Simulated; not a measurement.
# Phonons of NaCl

NaCl, cubic, space group Fm3̄m (No. 225), with a = 5.602 Å. The plot shows phonons computed with PBEsol by linear response on a 4 × 4 × 4 mesh of wavevectors (a plane-wave cutoff of 420 eV and 8 × 8 × 8 k-points), at the computed lattice constants. The density of states is smoothed a little.

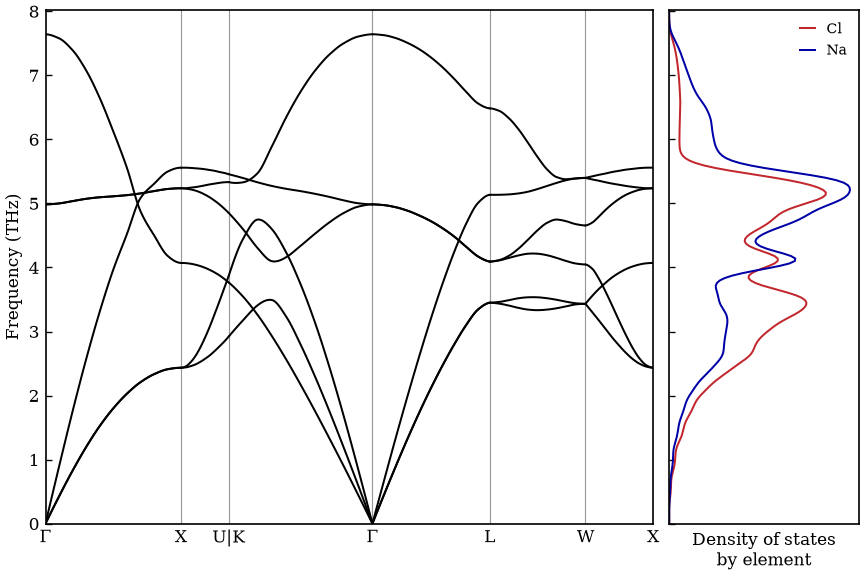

Six branches are drawn, three for each of the two atoms of the primitive cell. The top of the dispersion is 7.64 THz, reached at Γ. The density of states peaks near 5.19 THz; half of all modes lie below 4.38 THz. With these modes the heat capacity at 300 K is 96 % of the Dulong–Petit value. The zero-point energy comes to 26.5 meV per atom. Close to Γ the long-range electric field of the longitudinal optical vibrations matters: towards X the highest mode starts at 7.64 THz, while without that field no zone-centre mode would lie above 4.99 THz.

The run (DFPT phonons, PBEsol, NaCl, 2 atoms, k-mesh 8×8×8, cutoff 420 eV, q-mesh 4×4×4) took 47 s on 4 threads of Arm Neoverse V2, shared host.
